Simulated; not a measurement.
# BeBH (singlet): one geometry, many settings at distance B1–Be2 = 3.847 Å

Aim: run BeBH (singlet) at one geometry under a spread of methods and options, and see what each costs and gives.

Computed with an electronic-structure code, Gaussian basis. Level: the settings change from run to run.

52 further runs of the same task are left out: 33 for a known fault of the program, 13 that didn't finish, 6 set aside as unsound or not needed. Runs told in other sessions of the task aren't counted.

### Step 1. What is computed

The geometry derives from a PBE0/def2-TZVP stationary point (not a proven minimum). One bond is set to the value named and the two fragments are kept rigid.

3 atoms, charge 0, spin multiplicity 1.

Atoms are counted from 1 here; the program's logs count them from 0.

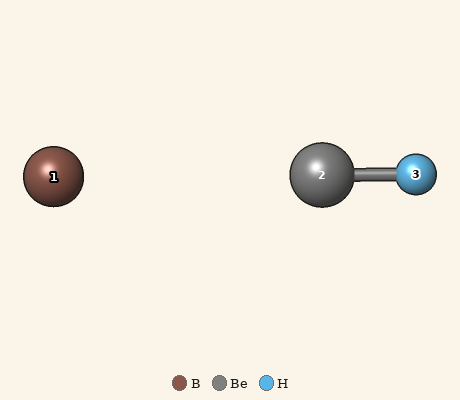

The structure; boron brown, beryllium grey, hydrogen blue; atoms are numbered from 1 in the order of the file.

### Step 2. BCCD(T) on RHF/def2-mTZVP

in.yaml

```yaml
crystal:
  periodic: [false, false, false]
  atoms:
    - {symbol: B, position_ang: [0.000000, 0.000000, 3.012893]}
    - {symbol: Be, position_ang: [0.000000, 0.000000, -0.834107]}
    - {symbol: H, position_ang: [0.000000, 0.000000, -2.178786]}
basis:
  gaussian: {orbitals: def2-mTZVP}
magnetization: {spin_polarized: false}
correlation: {method: bccd_t, electrons: all}
output: {forces: true}
```

Command:

```
> dft run in.yaml --threads 1 --pin off --events-out ev --progress --plain --max-ram 2393MiB
```

What it wrote (excerpt; [...] marks lines left out):

```text
Functional definition: HF
  name "HF"
  cite "Fock, Z. Phys. 61, 126 (1930) doi:10.1007/BF01340294"
  parent pbe
[...]
356 factors; integrals over basis functions are off by at most 1.6e-4 eV
[...]
mean field -1078.00781070 eV, -39.6160563433 hartree, gradient 2.9e-6 eV, S^2 0.000000; 1 other end points of the search recorded, 0 dependent functions left out; unrestricted orbitals would lower it
[...]
determinant -1078.00781070 eV, -39.6160563433 hartree, with singles and doubles -1082.67610165 eV, -39.7876128715 hartree
determinant -1074.63407564 eV, -39.4920738666 hartree, with singles and doubles -1079.34409521 eV, -39.6651638934 hartree
unrestricted determinant -1079.67070206 eV, -39.6771664738 hartree, S^2 1.0159
reference -1078.00781070 eV, -39.6160563433 hartree; 5, 5 occupied and 28, 28 virtual orbitals, 356 factors
second order -3.14548739 eV of doubles, -0.00000000 eV of singles
cycle   1  -3.78935559 eV  change   -8.2e-1 eV  update   1.4e-1
[...]
cycle  17  -4.64625144 eV  change   -1.2e-6 eV  update   3.9e-7
perturbative correction -0.24305979 eV, -0.0089322824 hartree
WARN: these amplitudes may be one of several solutions (largest doubles amplitude 0.46, level shift 1.10 eV)
[...]
Total energy: -1082.89712193 eV, -39.7957352169 hartree
Atom 0 at     0.000000     0.000000     3.012893 Å, force    -0.000000    -0.000000    -0.362716 eV/Å
Atom 1 at     0.000000     0.000000    -0.834107 Å, force    -0.000000    -0.000000     0.911535 eV/Å
Atom 2 at     0.000000     0.000000    -2.178786 Å, force     0.000000     0.000000    -0.548819 eV/Å
Dipole moment:     0.000000     0.000000     0.060902 e Å
```

It took 1.8 s on 1 thread of Intel Xeon at 2.60GHz, shared host.

From the report: correlation -4.8893 eV; largest double amplitude 0.46. The report flags that the cluster equations may have other roots.

### Step 3. HF/aug-cc-pVDZ

Changes to in.yaml since step 2:

```diff
@@ -7,5 +7,5 @@
 basis:
-  gaussian: {orbitals: def2-mTZVP}
+  gaussian: {orbitals: aug-cc-pVDZ}
 magnetization: {spin_polarized: false}
-correlation: {method: bccd_t, electrons: all}
-output: {forces: true}
+hamiltonian: {xc: hf}
+output: {forces: true, orbitals: {seedname: orbitals}}
```

Launched as before.

What it wrote (excerpt; [...] marks lines left out):

```text
Functional definition: HF
  name "HF"
  cite "Fock, Z. Phys. 61, 126 (1930) doi:10.1007/BF01340294"
  parent pbe
[...]
523 factors; integrals over basis functions are off by at most 1.1e-3 eV
[...]
mean field -1078.10038809 eV, -39.6194584995 hartree, gradient 2.3e-5 eV, S^2 0.000000; 0 other end points of the search recorded, 0 dependent functions left out
[...]
reference -1078.10038809 eV, -39.6194584995 hartree; 5, 5 occupied and 50, 50 virtual orbitals, 523 factors
Total energy: -1078.10038809 eV, -39.6194584995 hartree
Atom 0 at     0.000000     0.000000     3.012893 Å, force     0.000000     0.000000    -1.433818 eV/Å
Atom 1 at     0.000000     0.000000    -0.834107 Å, force    -0.000000    -0.000000     1.416453 eV/Å
Atom 2 at     0.000000     0.000000    -2.178786 Å, force     0.000000    -0.000000     0.017365 eV/Å
Dipole moment:    -0.000000     0.000000     0.204223 e Å
```

It took 0.39 s on 1 thread of Intel Xeon at 2.60GHz, shared host.

### Step 4. BCCD on RHF/cc-pVDZ

Changes to in.yaml since step 3:

```diff
@@ -7,5 +7,4 @@
 basis:
-  gaussian: {orbitals: aug-cc-pVDZ}
+  gaussian: {orbitals: cc-pVDZ}
 magnetization: {spin_polarized: false}
-hamiltonian: {xc: hf}
-output: {forces: true, orbitals: {seedname: orbitals}}
+correlation: {method: bccd, electrons: outside_noble_gas}
```

The command is unchanged.

What it wrote (excerpt; [...] marks lines left out):

```text
Functional definition: HF
  name "HF"
  cite "Fock, Z. Phys. 61, 126 (1930) doi:10.1007/BF01340294"
  parent pbe
[...]
307 factors; integrals over basis functions are off by at most 8.8e-4 eV
[...]
mean field -1078.03816866 eV, -39.6171719779 hartree, gradient 4.9e-7 eV, S^2 0.000000; 1 other end points of the search recorded, 0 dependent functions left out; unrestricted orbitals would lower it
[...]
determinant -1078.03816866 eV, -39.6171719779 hartree, with singles and doubles -1082.37416584 eV, -39.7765169349 hartree
determinant -1074.53992026 eV, -39.4886137201 hartree, with singles and doubles -1079.02639496 eV, -39.6534886244 hartree
unrestricted determinant -1079.74404343 eV, -39.6798617194 hartree, S^2 1.0222
2 core orbitals not correlated: weight in the atoms' cores, before any rotation towards them, 1.000 or more for the frozen orbitals, at most 0.000 for the correlated occupied ones
reference -1078.03816866 eV, -39.6171719779 hartree; 3, 3 occupied and 28, 28 virtual orbitals, 307 factors
second order -2.83020356 eV of doubles, -0.00000000 eV of singles
cycle   1  -3.43688206 eV  change   -8.8e-1 eV  update   1.3e-1
[...]
cycle  13  -4.31852841 eV  change   -6.6e-6 eV  update   1.9e-6
WARN: these amplitudes may be one of several solutions (largest doubles amplitude 0.47, level shift 1.58 eV)
Total energy: -1082.35669707 eV, -39.7758749697 hartree
```

Run time: 1.1 s. Hardware: 1 thread of Intel Xeon at 2.60GHz, shared host.

From the report: correlation -4.3185 eV; largest double amplitude 0.47. The report flags that the cluster equations may have other roots.

### Step 5. BCCD(T)/cc-pVDZ

Changes to in.yaml since step 4:

```diff
@@ -9,2 +9,5 @@
 magnetization: {spin_polarized: false}
-correlation: {method: bccd, electrons: outside_noble_gas}
+hamiltonian: {xc: {name: PBE0}}
+correlation: {method: bccd_t, electrons: outside_noble_gas}
+scf: {lower_state_search: full}
+output: {forces: true}
```

Same command.

What it wrote (excerpt; [...] marks lines left out):

```text
Functional definition: PBE0
  name "PBE0"
  cite "Adamo & Barone, J. Chem. Phys. 110, 6158 (1999) doi:10.1063/1.478522"
  cite "Perdew, Burke & Ernzerhof, Phys. Rev. Lett. 77, 3865 (1996) doi:10.1103/PhysRevLett.77.3865"
  parent pbe
[...]
307 factors; integrals over basis functions are off by at most 8.8e-4 eV
[...]
mean field -1083.74205563 eV, -39.8267859578 hartree, gradient 1.5e-6 eV, S^2 0.000000; 4 other end points of the search recorded, 0 dependent functions left out; unrestricted orbitals would lower it
[...]
unrestricted determinant -1079.74404343 eV, -39.6798617194 hartree, S^2 1.0222
2 core orbitals not correlated: weight in the atoms' cores, before any rotation towards them, 1.000 or more for the frozen orbitals, at most 0.000 for the correlated occupied ones
reference -1077.83861283 eV, -39.6098384364 hartree; 3, 3 occupied and 28, 28 virtual orbitals, 307 factors
second order -3.10090301 eV of doubles, -0.13170262 eV of singles
cycle   1  -3.57548212 eV  change   -8.4e-1 eV  update   1.2e-1
[...]
cycle  19  -4.49948399 eV  change   -1.2e-6 eV  update   4.7e-7
perturbative correction -0.24152705 eV, -0.0088759555 hartree
WARN: these amplitudes may be one of several solutions (largest doubles amplitude 0.47, level shift 2.57 eV)
[...]
Total energy: -1082.57962388 eV, -39.7840673787 hartree
Atom 0 at     0.000000     0.000000     3.012893 Å, force    -0.000000    -0.000000    -0.411460 eV/Å
Atom 1 at     0.000000     0.000000    -0.834107 Å, force     0.000000     0.000000     0.601638 eV/Å
Atom 2 at     0.000000     0.000000    -2.178786 Å, force    -0.000000     0.000000    -0.190178 eV/Å
Dipole moment:    -0.000000    -0.000000     0.087085 e Å
```

Wall time 1.9 s (1 thread of Intel Xeon at 2.60GHz, shared host).

From the report: correlation -4.7410 eV; largest double amplitude 0.47. The report flags that the cluster equations may have other roots.

### Step 6. MP2 on RHF/STO-3G

in.yaml

```yaml
crystal:
  periodic: [false, false, false]
  atoms:
    - {symbol: B, position_ang: [0.000000, 0.000000, 3.012893]}
    - {symbol: Be, position_ang: [0.000000, 0.000000, -0.834107]}
    - {symbol: H, position_ang: [0.000000, 0.000000, -2.178786]}
basis:
  gaussian: {orbitals: STO-3G, point_charges: [{charge: -0.50, position_ang: [3.471, 0.403, 0.226]}]}
magnetization: {spin_polarized: false}
correlation: {method: mp2, electrons: all}
output: {forces: true}
```

The command is unchanged.

What it wrote (excerpt; [...] marks lines left out):

```text
Functional definition: HF
  name "HF"
  cite "Fock, Z. Phys. 61, 126 (1930) doi:10.1007/BF01340294"
  parent pbe
[...]
130 factors; integrals over basis functions are off by at most 1.8e-3 eV
[...]
mean field -1060.39219299 eV, -38.9686943328 hartree, gradient 1.1e-6 eV, S^2 0.000000; 4 other end points of the search recorded, 0 dependent functions left out; unrestricted orbitals would lower it
unrestricted determinant -1063.64154630 eV, -39.0881058642 hartree, S^2 0.9846
reference -1060.39219299 eV, -38.9686943328 hartree; 5, 5 occupied and 6, 6 virtual orbitals, 130 factors
second order -2.88358318 eV of doubles, -0.00000000 eV of singles
[...]
WARN: the method's energy lies above the unrestricted determinant's, so it is not that of the lowest state
Total energy: -1063.27577617 eV, -39.0746640600 hartree
Atom 0 at     0.000000     0.000000     3.012893 Å, force     0.024937     0.002895    -0.876974 eV/Å
Atom 1 at     0.000000     0.000000    -0.834107 Å, force    -0.011244    -0.001305     0.437514 eV/Å
Atom 2 at     0.000000     0.000000    -2.178786 Å, force     0.011765     0.001366     0.424153 eV/Å
Dipole moment:     0.096084     0.011156     0.458490 e Å
```

It took 0.12 s on 1 thread of Intel Xeon at 2.60GHz, shared host.

The report marks this result as in doubt.

### Step 7. MP2 on UHF/STO-3G

in.yaml

```yaml
crystal:
  periodic: [false, false, false]
  atoms:
    - {symbol: B, position_ang: [0.000000, 0.000000, 3.012893]}
    - {symbol: Be, position_ang: [0.000000, 0.000000, -0.834107]}
    - {symbol: H, position_ang: [0.000000, 0.000000, -2.178786]}
basis:
  gaussian: {orbitals: STO-3G}
magnetization: {spin_polarized: true, initial_magnetization: 0}
correlation: {method: mp2, electrons: outside_noble_gas}
accuracy: high
scf: {lower_state_search: light}
output: {forces: true}
```

The command is unchanged.

What it wrote (excerpt; [...] marks lines left out):

```text
Functional definition: HF
  name "HF"
  cite "Fock, Z. Phys. 61, 126 (1930) doi:10.1007/BF01340294"
  parent pbe
[...]
157 factors; integrals over basis functions are off by at most 2.1e-7 eV
[...]
mean field -1063.55379458 eV, -39.0848810481 hartree, gradient 2.5e-8 eV, S^2 0.975379; 15 other end points of the search recorded, 0 dependent functions left out
2 core orbitals not correlated: weight in the atoms' cores, before any rotation towards them, 1.000 or more for the frozen orbitals, at most 0.000 for the correlated occupied ones
reference -1063.55379458 eV, -39.0848810481 hartree; 3, 3 occupied and 6, 6 virtual orbitals, 157 factors
second order -0.86483345 eV of doubles, -0.00000000 eV of singles
[...]
Total energy: -1064.41862803 eV, -39.1166630913 hartree
Atom 0 at     0.000000     0.000000     3.012893 Å, force     0.000000    -0.000000    -0.130609 eV/Å
Atom 1 at     0.000000     0.000000    -0.834107 Å, force     0.000000     0.000000    -0.412207 eV/Å
Atom 2 at     0.000000     0.000000    -2.178786 Å, force     0.000000    -0.000000     0.542816 eV/Å
Dipole moment:     0.000000     0.000000     0.147082 e Å
```

It took 0.24 s on 1 thread of Intel Xeon at 2.60GHz, shared host.

From the report: ⟨S²⟩ of the determinant 0.975 (pure singlet: 0.00). The determinant of MP2 (⟨S²⟩ 0.98) is far from a pure spin state, so its energy mixes those of several spin states; that is harmless only where they are near-degenerate.

### Step 8. CCSDT(Q) on RHF/STO-3G

in.yaml

```yaml
crystal:
  periodic: [false, false, false]
  atoms:
    - {symbol: B, position_ang: [0.000000, 0.000000, 3.012893]}
    - {symbol: Be, position_ang: [0.000000, 0.000000, -0.834107]}
    - {symbol: H, position_ang: [0.000000, 0.000000, -2.178786]}
basis:
  gaussian: {orbitals: STO-3G}
magnetization: {spin_polarized: false}
hamiltonian: {pseudopotentials: {relativity: scalar}}
correlation: {method: ccsdt_q, electrons: outside_noble_gas, diis_vectors: 1}
```

Same command.

What it wrote (excerpt; [...] marks lines left out):

```text
Functional definition: HF
  name "HF"
  cite "Fock, Z. Phys. 61, 126 (1930) doi:10.1007/BF01340294"
  parent pbe
[...]
154 factors; integrals over basis functions are off by at most 2.3e-7 eV
[...]
mean field -1060.60881277 eV, -38.9766549629 hartree, gradient 1.8e-6 eV, S^2 0.000000; 6 other end points of the search recorded, 0 dependent functions left out; unrestricted orbitals would lower it
[...]
determinant -1060.60881277 eV, -38.9766549629 hartree, with singles and doubles -1064.86767417 eV, -39.1331652325 hartree
determinant -1057.96897141 eV, -38.8796425820 hartree, with singles and doubles -1063.11769653 eV, -39.0688547404 hartree
determinant -1055.36996181 eV, -38.7841307409 hartree, with singles and doubles -1061.01671095 eV, -38.9916449446 hartree
[...]
unrestricted determinant -1063.74398783 eV, -39.0918705211 hartree, S^2 0.9754
2 core orbitals not correlated: weight in the atoms' cores, before any rotation towards them, 1.000 or more for the frozen orbitals, at most 0.000 for the correlated occupied ones
reference -1060.60881277 eV, -38.9766549629 hartree; 3, 3 occupied and 6, 6 virtual orbitals, 154 factors
second order -2.80081831 eV of doubles, -0.00000000 eV of singles
cycle   1  -2.60468066 eV  change    -1.0e0 eV  update   1.5e-1
[...]
cycle  38  -4.93799541 eV  change   -5.0e-7 eV  update   1.8e-7
perturbative correction 0.01060290 eV, 0.0003896494 hartree
WARN: these amplitudes may be one of several solutions (largest doubles amplitude 0.75, level shift 7.24 eV)
Total energy: -1065.53620528 eV, -39.1577332978 hartree
Relativity: scalar
```

Run time: 0.6 s. Hardware: 1 thread of Intel Xeon at 2.60GHz, shared host.

From the report: correlation -4.9274 eV; T1 0.088; largest double amplitude 0.75. The report flags that the cluster equations may have other roots.

### Step 9. MP2 on RHF/def2-TZVP

in.yaml

```yaml
crystal:
  periodic: [false, false, false]
  atoms:
    - {symbol: B, position_ang: [0.000000, 0.000000, 3.012893]}
    - {symbol: Be, position_ang: [0.000000, 0.000000, -0.834107]}
    - {symbol: H, position_ang: [0.000000, 0.000000, -2.178786]}
basis:
  gaussian: {orbitals: def2-TZVP}
magnetization: {spin_polarized: false}
correlation: {method: mp2, electrons: outside_noble_gas}
```

Same command.

What it wrote (excerpt; [...] marks lines left out):

```text
Functional definition: HF
  name "HF"
  cite "Fock, Z. Phys. 61, 126 (1930) doi:10.1007/BF01340294"
  parent pbe
[...]
395 factors; integrals over basis functions are off by at most 1.3e-3 eV
[...]
mean field -1078.14687456 eV, -39.6211668460 hartree, gradient 1.9e-6 eV, S^2 0.000000; 0 other end points of the search recorded, 0 dependent functions left out; unrestricted orbitals would lower it
[...]
unrestricted determinant -1079.84817371 eV, -39.6836884365 hartree, S^2 1.0262
2 core orbitals not correlated: weight in the atoms' cores, before any rotation towards them, 1.000 or more for the frozen orbitals, at most 0.000 for the correlated occupied ones
reference -1078.14687456 eV, -39.6211668460 hartree; 3, 3 occupied and 51, 51 virtual orbitals, 395 factors
second order -3.06647588 eV of doubles, -0.00000000 eV of singles
Total energy: -1081.21335044 eV, -39.7338577561 hartree
```

Wall time 0.39 s (1 thread of Intel Xeon at 2.60GHz, shared host).

### Step 10. HF/6-31++G**

Changes to in.yaml since step 9:

```diff
@@ -7,4 +7,6 @@
 basis:
-  gaussian: {orbitals: def2-TZVP}
+  gaussian: {orbitals: "6-31++G**"}
 magnetization: {spin_polarized: false}
-correlation: {method: mp2, electrons: outside_noble_gas}
+hamiltonian: {xc: hf}
+scf: {lower_state_search: off}
+output: {forces: true, orbitals: {seedname: orbitals}}
```

Same command.

What it wrote (excerpt; [...] marks lines left out):

```text
Functional definition: HF
  name "HF"
  cite "Fock, Z. Phys. 61, 126 (1930) doi:10.1007/BF01340294"
  parent pbe
[...]
378 factors; integrals over basis functions are off by at most 1.6e-3 eV
[...]
mean field -1077.95856227 eV, -39.6142464969 hartree, gradient 4.6e-7 eV, S^2 0.000000; 0 other end points of the search recorded, 0 dependent functions left out
[...]
reference -1077.95856227 eV, -39.6142464969 hartree; 5, 5 occupied and 39, 39 virtual orbitals, 378 factors
Total energy: -1077.95856227 eV, -39.6142464969 hartree
Atom 0 at     0.000000     0.000000     3.012893 Å, force    -0.000000     0.000000    -1.438105 eV/Å
Atom 1 at     0.000000     0.000000    -0.834107 Å, force     0.000000     0.000000     1.374289 eV/Å
Atom 2 at     0.000000     0.000000    -2.178786 Å, force    -0.000000     0.000000     0.063816 eV/Å
Dipole moment:     0.000000     0.000000     0.189147 e Å
Checks for a lower state left out: stability, starts, cluster_reference, orbital_swaps, neighbouring_geometries, increment
```

Run time: 0.24 s. Hardware: 1 thread of Intel Xeon at 2.60GHz, shared host.

### Step 11. The runs in one table

Where basis and cores are those of an earlier FCI/cc-pVDZ run (-1082.6443 eV), and the records show the same count of frozen orbitals and kind of state, the miss against it is given; a blank cell means that this couldn't be shown. † marks a result that the program doubts.

```
                                      level         correlated  functions  energy (eV)  from FCI (meV)    time
                BCCD(T) on RHF/def2-mTZVP †                all         33   -1082.8971                   1.8 s
                             HF/aug-cc-pVDZ                            55   -1078.1004                  0.39 s
                      BCCD on RHF/cc-pVDZ †  outside noble gas         33   -1082.3567           287.6   1.1 s
       BCCD(T)/cc-pVDZ (on PBE0 orbitals) †  outside noble gas         33   -1082.5796            64.7   1.9 s
MP2 on RHF/STO-3G (beside a point charge) †                all         11   -1063.2758                  0.12 s
                          MP2 on UHF/STO-3G  outside noble gas         11   -1064.4186                  0.24 s
  CCSDT(Q) on RHF/STO-3G (relativity set) †  outside noble gas         11   -1065.5362                   0.6 s
                       MP2 on RHF/def2-TZVP  outside noble gas         56   -1081.2134                  0.39 s
                               HF/6-31++G**                            44   -1077.9586                  0.24 s
```

### Step 12. What came out

| quantity | value |
| --- | --- |
| runs | 9 |
| quickest | MP2 on RHF/STO-3G (beside a point charge) †, 0.12 s |
| slowest | BCCD(T)/cc-pVDZ (on PBE0 orbitals) †, 1.9 s |

In words: Total energies in different bases, with other cores or another treatment of relativity can't be set against each other. BCCD(T)/cc-pVDZ (on PBE0 orbitals) † took 16 times as long as MP2 on RHF/STO-3G (beside a point charge) †; the jobs differ in more than the method. Among the correlated runs with a miss given, it spans +65 to +288 meV. Cores frozen from Kohn-Sham orbitals shift the total energy.
